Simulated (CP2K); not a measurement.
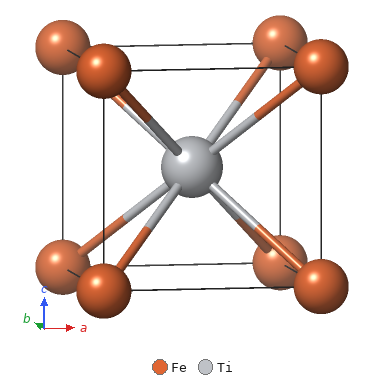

System: TiFe, space group Pm-3m (No. 221). The picture shows the conventional cell.

The given structure:
```
Fe Ti
1.0
     2.97600    0.00000    0.00000
     0.00000    2.97600    0.00000
     0.00000    0.00000    2.97600
Fe Ti
1 1
Cartesian
  0.0000 0.0000 0.0000
  1.4880 1.4880 1.4880
```

Computed with CP2K 2026.2: DFT in Gaussian orbitals with a plane-wave density, collinear spins; energies at scaled volumes of the given cell, shape and fractions fixed, counted from the fit's minimum, third-order Birch-Murnaghan fit. Level: PBEsol, collinear spin.

| setting | value |
| --- | --- |
| k mesh | 9×9×9 |
| occupations | Fermi–Dirac |
| smearing width | 0.05 eV |
| potentials | GTH PBE with UZH TZVP basis (short range sets on d metals) |
| density cutoff | 6803 eV |
| program settings | ngrids 5, basis sets Fe TZVP-MOLOPT-PBE-GTH-q16, basis sets Ti TZVP-MOLOPT-SR-GTH-q12, cutoff ry 500 Ry, rel cutoff ry 60 Ry |

Predict the energy and pressure against volume. The volume takes the values 12.39, 12.65, 12.91, 13.18, 13.44, 13.71, 13.97 Å³/atom.

A third-order Birch–Murnaghan fit gives V0 = 12.46 Å³/atom, B0 = 228 GPa and B′ = 5.7. The energy rises from 0 meV/atom at volume 12.39 Å³/atom to 101 meV/atom at 13.97 Å³/atom. The pressure falls from 1.03 GPa at volume 12.39 Å³/atom to −19.07 GPa at 13.97 Å³/atom, and changes sign near 12.45 Å³/atom.

| volume (Å³/atom) | energy (meV/atom) | pressure (GPa) |
| --- | --- | --- |
| 12.39 | 0 | 1.03 |
| 12.65 | 2 | −3.26 |
| 12.91 | 11 | −7.12 |
| 13.18 | 27 | −10.63 |
| 13.44 | 47 | −13.75 |
| 13.71 | 72 | −16.55 |
| 13.97 | 101 | −19.07 |

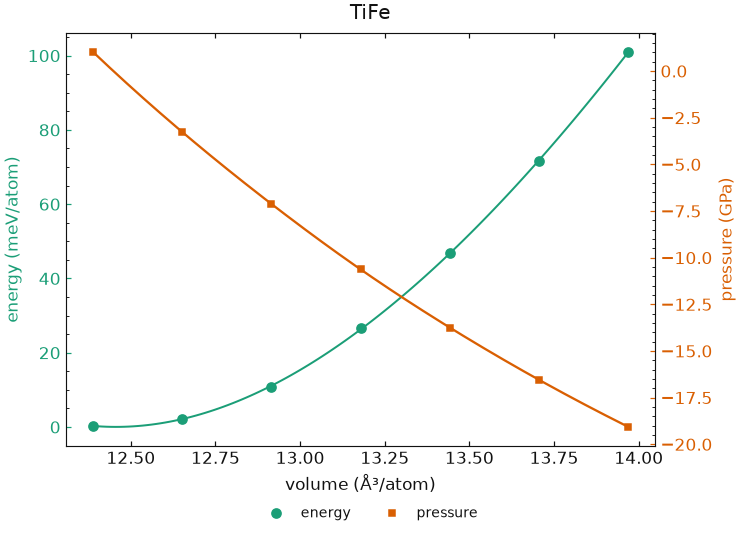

Timing: the PBEsol equation of state behind this (2 atoms in its input) took 15 min on one thread of Arm Neoverse V2. The host was shared with other jobs.
